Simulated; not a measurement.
**Single-point calculation of LiSiH₃Se**

LiSiH₃Se, computed with RHF-CCSD(T), frozen core/def2-TZVPP.

The geometry is a minimum found at another level. The geometry comes from this level: PBE0-D4/def2-TZVP.

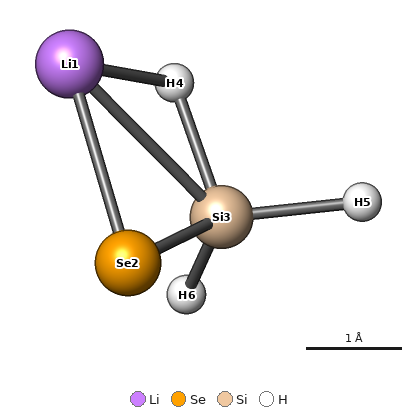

Fig. 1: The structure (ball-and-stick view, seen at a tilt; atoms are numbered from 1 in the order of the input). Sticks mark near contacts. Bond lengths as drawn: H–Li 1.91 Å, H–Si 1.49 to 1.55 Å, Li–Se 2.31 Å, Li–Si 2.55 Å and Se–Si 2.21 Å.

Input:
```yaml
crystal:
  periodic: [false, false, false]
  atoms:
    - {symbol: Li, position_ang: [0.492912, -1.946028, 0.313472]}
    - {symbol: Se, position_ang: [-1.571750, -0.971314, 0.651313]}
    - {symbol: Si, position_ang: [-0.100858, 0.502969, -0.088216]}
    - {symbol: H, position_ang: [1.221095, -0.278739, -0.268437]}
    - {symbol: H, position_ang: [-0.329460, 1.085753, -1.438017]}
    - {symbol: H, position_ang: [0.288061, 1.607349, 0.829886]}
basis:
  gaussian: {orbitals: def2-TZVPP}
correlation: {method: ccsd_t}
```

Command:
```bash
dft run in.yaml --threads 2 --pin off --events-out ev --progress --plain --max-ram 4352MiB
```

Output:
```
Functional definition: HF
  name "HF"
  cite "Fock, Z. Phys. 61, 126 (1930) doi:10.1007/BF01340294"
  parent pbe
  exchange = exact_x
  correlation = 0
940 factors; integrals over basis functions are off by at most 1.2e-3 eV
mean field evaluation 1: about -73416.6301 eV, gradient 1.6e1 eV
mean field evaluation 2: about -73416.8067 eV, gradient 1.6e1 eV
mean field evaluation 4: about -73417.9528 eV, gradient 2.5e0 eV
mean field evaluation 8: about -73417.9742 eV, gradient 9.9e-2 eV
mean field evaluation 16: about -73417.5907 eV, gradient 8.2e0 eV
mean field -73417.97428134 eV, -2698.0607903491 hartree, gradient 3.4e-6 eV, S^2 0.000000; 0 other end points of the search recorded, 0 dependent functions left out
14 core orbitals not correlated: weight in the atoms' cores, before any rotation towards them, 1.000 or more for the frozen orbitals, at most 0.000 for the correlated occupied ones
reference -73417.97428134 eV, -2698.0607903491 hartree; 13, 13 occupied and 124, 124 virtual orbitals, 940 factors
second order -12.08406750 eV of doubles, -0.00000000 eV of singles
cycle   1  -12.49055762 eV  change   -4.1e-1 eV  update   7.6e-2
cycle   2  -12.85204548 eV  change   -3.6e-1 eV  update   2.2e-2
cycle   3  -12.89062654 eV  change   -3.9e-2 eV  update   9.9e-3
cycle   4  -12.88083374 eV  change    9.8e-3 eV  update   2.6e-3
cycle   5  -12.88120246 eV  change   -3.7e-4 eV  update   1.1e-3
cycle   6  -12.88106987 eV  change    1.3e-4 eV  update   2.9e-4
cycle   7  -12.88096898 eV  change    1.0e-4 eV  update   1.1e-4
cycle   8  -12.88099780 eV  change   -2.9e-5 eV  update   4.2e-5
cycle   9  -12.88100521 eV  change   -7.4e-6 eV  update   1.5e-5
perturbative correction -0.45137036 eV, -0.0165875549 hartree
Total energy: -73431.30665692 eV, -2698.5507461146 hartree
```

Results in brief:

- outcome: converged
- total energy: −73431.3067 eV
- mean-field energy: −73417.9743 eV
- CCSD correlation: −12.8810 eV
- (T) correction: −0.4514 eV
- T1 diagnostic: 0.009
- SCF solution under orbital rotations: stable
- hardware: 2 threads of Arm Neoverse V1, 95 GiB of memory available, shared host
- wall time: 29 s (CPU time 57 s)
- peak memory: 0.96 GiB
